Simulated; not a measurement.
# Direct or indirect: TlBr (Pm-3m)

```xyz
2
Lattice="3.9800 0.0000 0.0000 0.0000 3.9800 0.0000 0.0000 0.0000 3.9800" Properties=species:S:1:pos:R:3 pbc="T T T"
Tl    0.0000    0.0000    0.0000
Br    1.9900    1.9900    1.9900
```

Method: PBE, independent particles, without spin-orbit coupling, line width 0.15 eV (Gaussian). The band structure gives a fundamental gap of 1.86 eV. The spectrum of vertical transitions near the edge:

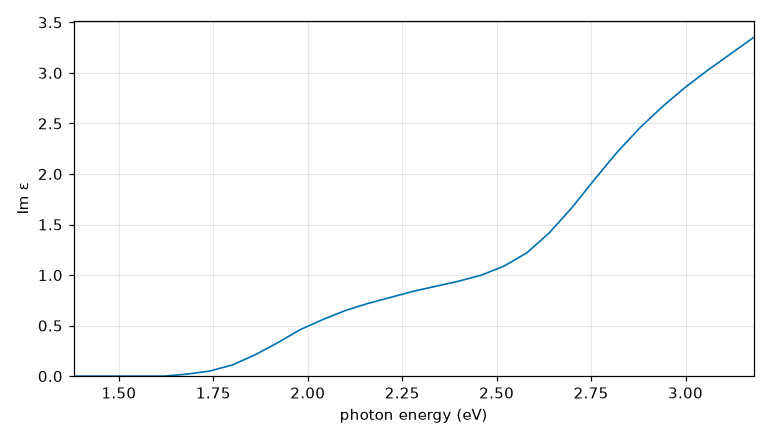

(1) Is the gap direct or indirect, and about where do vertical transitions set in?

Answers

(1) Direct: the band path has its least direct gap at the fundamental one, 1.86 eV, and the curves rise from there. Lines are broadened by 0.15 eV, which spreads the edge.

What the underlying runs cost (PBE, TlBr, 2 atoms, k-mesh 6×6×6, cutoff 420 eV), all on 4 threads of Arm Neoverse V2, shared host:

| run | dense mesh | wall time |
| --- | --- | --- |
| SCF and bands | – | 0.73 s |
| SCF and optical response | 8×8×8 | 4.3 s |

[Logs are printed without paths, hosts, clocks, repeated set-up lines and the standing remarks that a program may print on its own settings, such as how far it seeks lower states.]
